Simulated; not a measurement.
# Single-point calculation, with input and output: GaSb (charge +6)

System: GaSb (4 atoms in the cell, total charge +6).
Method: DFT, PBE, plane waves, PAW, no spin polarisation.

The structure derives from a Materials Project entry. Some settings of this run were made unusual or wrong on purpose. Figures and captions count atoms from 1; the log counts them from 0 in places.

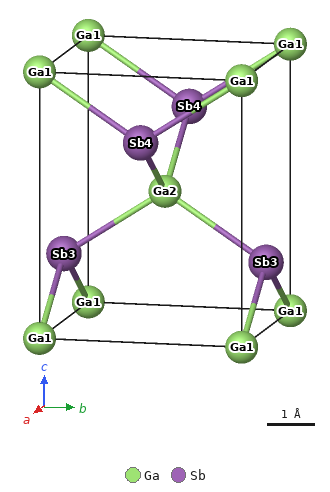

Fig. 1: The input geometry (ball-and-stick view of the cell of the calculation, seen slightly off an axis; atoms are numbered from 1 in the order of the input). Near neighbours in the crystal (not all of them lie inside the picture): Ga has 4 Sb at 2.68 Å; Sb has 4 Ga at 2.68 Å.

### Input
```yaml
crystal:
  lattice:
    - [3.1694721506, 3.1694721506, 0.0]
    - [-3.1694721506, 3.1694721506, 0.0]
    - [0.0, 0.0, 5.8425580131]
  atoms:
    - { symbol: Ga, position: [0.0, 0.0, 0.0] }
    - { symbol: Ga, position: [0.5, 0.5, 0.5] }
    - { symbol: Sb, position: [0.5, 0.0, 0.25] }
    - { symbol: Sb, position: [0.0, 0.5, 0.75] }
basis:
  ecutwfc: 420
kpoints:
  mp_grid: { grid: [12, 12, 8] }
hamiltonian:
  xc: pbe
scf:
  occupations: { method: gaussian, width: 0.1 }
  max_iter: 60
output:
  forces: true
  eigenvalues: true
  stress: true
total_charge: 6
```

Launched with:
```bash
dft run input.yaml --threads 1 --pin off --max-ram 2560MiB --backend cpu --events-out ev --progress --plain --runs-dir out
```

### The program's output
```
Engine: dft, aarch64-unknown-linux-gnu
Pseudopotentials: kind: paw
Pseudopotential: Ga, paw, valence charge 13, recommended cutoff 420 eV (normal), Ga.paw
Pseudopotential: Sb, paw, valence charge 15, recommended cutoff 420 eV (normal), Sb.paw
Functional definition: PBE
  parameter kappa = 0.804
  parameter beta = 0.06672455060314922
  exchange = pbe_x(kappa = kappa, mu = beta*pi^2/3)
  correlation = pbe_c(beta = beta)
Crystal: 4 atoms, lattice volume = 117.383 Å³
Basis set: ecut = 420 eV, 2339 PW (Γ), exchange–correlation on 60×60×80 points (8 copies of the dense FFT grid, shifted against one another)
Bands: 30, of which v1, the nominal top of the filled ones, is band 25 counted from 1 (24 counted from 0)
Symmetry: 16 space group operations
Space group: I-4m2 (ITA 119), of the structure as read, at distance tolerance 4.9e-5 Å
k-points: 140 of 1152 (time reversal used)
Non-local potential: Ga, projectors of the file, l = 0: 2, l = 1: 2, l = 2: 3, l = 3: 1
Non-local potential: Sb, projectors of the file, l = 0: 2, l = 1: 2, l = 2: 2, l = 3: 2
PAW form: soft (Blöchl's): semilocal exchange-correlation on the pseudo side does not see the compensation charge
PAW one-centre angular grid: Ga, 590 points (default); XC on 64 Gauss nodes
PAW one-centre angular grid: Sb, 590 points (default); XC on 64 Gauss nodes
Initial density: superposition of atomic densities (neutral atoms scaled as one to the charged cell's electrons: chi_scale 0, normalization atom), corrected by the library's trained network
Initial wavefunctions: pseudopotential atomic-orbital guess
Functional: x = pbe(κ = 0.804, μ = 0.2195149727645171), c = pbe(β = 0.06672455060314922)
SCF iter   1: F=—  HF=-20609.014590 eV  |F-HF|=—  |Δ(HF+E_count)|=         —  Δρ=3.11e-1  dr2=7.56e1  ethr=1.77e-3  ⟨swp⟩=6.7  Hψ=20446  notcnv=0
preconditioner: auto → LDOS  [metal: Δε(μ)=0.007 eV  Ē_g=6.320 eV  σ=0.100 eV  W_gap=0.04  n_scr=28 (ndim 8)  ℏωp=10.8 eV  f_vac=0.094  D(μ)=4.82/eV (n_scr^D=36)  β→1.0]
SCF iter   2: F=—  HF=-20586.497198 eV  |F-HF|=—  |Δ(HF+E_count)|=    2.25e1  Δρ=2.20e-1  dr2=2.78e1  ethr=1.77e-3  ⟨swp⟩=6.1  Hψ=21243  notcnv=0  defer=21
SCF iter   3: F=—  HF=-20574.072524 eV  |F-HF|=—  |Δ(HF+E_count)|=    1.24e1  Δρ=7.00e-2  dr2=4.54e0  ethr=1.77e-3  ⟨swp⟩=4.7  Hψ=15361  notcnv=0  defer=50
SCF iter   4: F=—  HF=-20570.726646 eV  |F-HF|=—  |Δ(HF+E_count)|=    3.35e0  Δρ=2.42e-2  dr2=7.73e-1  ethr=1.77e-3  ⟨swp⟩=3.8  Hψ=9454  notcnv=0  defer=41
SCF iter   5: F=—  HF=-20570.410445 eV  |F-HF|=—  |Δ(HF+E_count)|=   3.16e-1  Δρ=5.47e-3  dr2=3.15e-2  ethr=1.55e-3  ⟨swp⟩=2.3  Hψ=8142  notcnv=0  defer=41
SCF iter   6: F=—  HF=-20570.425203 eV  |F-HF|=—  |Δ(HF+E_count)|=   1.48e-2  Δρ=8.44e-4  dr2=1.07e-3  ethr=6.29e-5  ⟨swp⟩=2.0  Hψ=8078  notcnv=0  defer=44
SCF iter   7: F=—  HF=-20570.425824 eV  |F-HF|=—  |Δ(HF+E_count)|=   6.21e-4  Δρ=2.93e-4  dr2=6.26e-5  ethr=2.13e-6  ⟨swp⟩=3.0  Hψ=7963  notcnv=0  defer=44
SCF iter   8: F=—  HF=-20570.425774 eV  |F-HF|=—  |Δ(HF+E_count)|=   5.02e-5  Δρ=5.20e-5  dr2=3.63e-6  ethr=1.25e-7  ⟨swp⟩=2.0  Hψ=7690  notcnv=0  defer=44
SCF iter   9: F=—  HF=-20570.425778 eV  |F-HF|=—  |Δ(HF+E_count)|=   4.08e-6  Δρ=1.25e-5  dr2=2.24e-7  ethr=7.27e-9  ⟨swp⟩=3.2  Hψ=8781  notcnv=0  defer=44
SCF iter  10: F=-20570.425778 eV  HF=-20570.425778 eV  |F-HF|=8.25e-9  |Δ(HF+E_count)|=   1.76e-8  Δρ=3.09e-6  dr2=1.48e-8  ethr=2.00e-10  ⟨swp⟩=9.3  Hψ=21555  notcnv=0
SCF 1 converged in 10 iterations: F = -20570.425778 eV  dr2 = 1.48e-8
  greatest PAW one-centre occupation: 0.995 electrons in one spin orbital (limit 2), on the Sb atom at site 3 (counted from 0), in its partial waves of l = 2
```

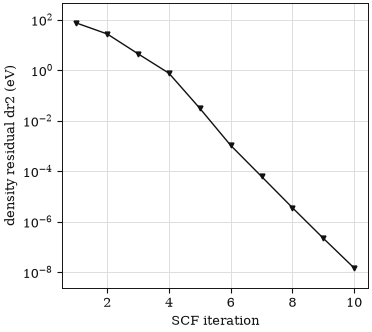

Fig. 2: Convergence of the self-consistent field: density residual dr2 against the SCF iteration. The residual falls at every step.

```
SCF converged after 10 iterations
Free energy (F): -20570.425778 eV
Harris-Foulkes:  -20570.425778 eV  (|F-HF|=8.25e-9)
Internal energy: -20570.407171 eV  (E = F + TS)
E sigma→0 (E₀):  -20570.416475 eV
Entropy (-TS):   -0.018607 eV (-4.652 meV/atom)
Fermi energy:    5.077716 eV
--- Per-component energies (eV) ---
  E_band       = -613.671598
  E_kinetic    = 582.368695
  E_local      = -7839.841629  (includes V_loc(G=0)·N_el)
  E_nonlocal   = 1558.098008
  E_hartree    = 3562.330999
  E_xc         = -361.124811
  E_vxc        = -237.127079  (∫ρ·V_xc dr)
  E_paw        = -13120.645622  (= ΣΔE_a)
  E_vpaw       = -1801.834643  (= ΣTr[D̂ρ^β])
  E_aug_tail   = -0.000230  (compensation charges beyond the density's cutoff)
  E_ewald      = -4951.592581
  E_smearing   = -0.018607  (= −TS)
  E_closure    = 0.000000  (closes the sum)
  E_deformation_potential = 76.492179  (in the stress; not in F)
  Σ components = -20570.425778   (vs F -20570.425778, Δ=0.00e0)
--- Forces (eV/Å), atoms counted from 1 ---
  atom   1  Ga    -0.00000000     0.00000000    -0.00000000
  atom   2  Ga    -0.00000000     0.00000000    -0.00000000
  atom   3  Sb     0.00000000     0.00000000    -0.00000000
  atom   4  Sb     0.00000000    -0.00000000    -0.00000000
  max |Σ_I F_I| component: 1.67e-16 eV/Å
--- Stress (GPa, compression-positive) ---
       18.283053       0.000000      -0.000000
       -0.000000      18.283053      -0.000000
       -0.000000      -0.000000      13.606832
  P = ⅓ Tr σ = 16.7243 GPa (167.243 kbar)
--- Band table (eV; the first three rows and the last of 140) ---
  k-point 0: bands = ["-23.1031", "-23.1031", "-23.0985", "-23.0985", "-23.0944", "-23.0921", "-23.0838", "-23.0823", "-23.0641", "-23.0613", "-8.0020", "-7.9487", "-7.9435", "-7.9435", "-7.9229", "-7.9229", "-7.8980", "-7.8925", "-7.8886", "-7.8878", "-4.0163", "-1.9452", "1.1340", "4.8869", "4.8869", "6.9150", "7.0441", "7.0441", "7.5185", "8.9795"]
  k-point 1: bands = ["-23.1029", "-23.1029", "-23.0986", "-23.0986", "-23.0943", "-23.0921", "-23.0838", "-23.0824", "-23.0640", "-23.0614", "-8.0001", "-7.9509", "-7.9428", "-7.9428", "-7.9237", "-7.9237", "-7.8976", "-7.8923", "-7.8888", "-7.8881", "-3.9652", "-2.0927", "1.3431", "4.9424", "4.9424", "6.1947", "6.9034", "6.9034", "8.1920", "8.9714"]
  k-point 2: bands = ["-23.1024", "-23.1024", "-23.0991", "-23.0991", "-23.0941", "-23.0924", "-23.0836", "-23.0826", "-23.0637", "-23.0617", "-7.9948", "-7.9572", "-7.9406", "-7.9406", "-7.9260", "-7.9260", "-7.8964", "-7.8919", "-7.8892", "-7.8891", "-3.8138", "-2.4418", "1.8772", "5.1065", "5.1065", "5.2460", "6.5572", "6.5572", "8.9241", "8.9870"]
  k-point 139: bands = ["-23.1024", "-23.1024", "-23.1009", "-23.1009", "-23.0896", "-23.0896", "-23.0818", "-23.0818", "-23.0635", "-23.0635", "-7.9813", "-7.9813", "-7.9351", "-7.9351", "-7.9247", "-7.9247", "-7.8954", "-7.8954", "-7.8879", "-7.8879", "-2.1264", "-2.1264", "0.9382", "0.9382", "4.7525", "4.7525", "4.9163", "4.9163", "11.5922", "11.5922"]
```

### What the run reported

| quantity | value |
| --- | --- |
| outcome | converged |
| space group (tolerance 0.01 Å) | I-4m2 (119) |
| electrons treated | 50 |
| free energy | −20570.4258 eV |
| Fermi energy | 5.078 eV |
| gap on the k-point mesh | none (metallic) |
| pressure | 16.72 GPa |
| largest force (length of the vector) | under 0.001 eV/Å |
| hardware | 1 thread of Arm Neoverse V1, 24 GiB of memory available, shared host |
| wall time | 75 s |
| peak memory | 0.59 GiB |

### What went wrong

This input holds a deliberate fault: a charge that the system can't hold (`total_charge`). The cell cannot bind or give up so many electrons; the background charge dominates. The program still converged, but the numbers can't be taken as results for the intended system.
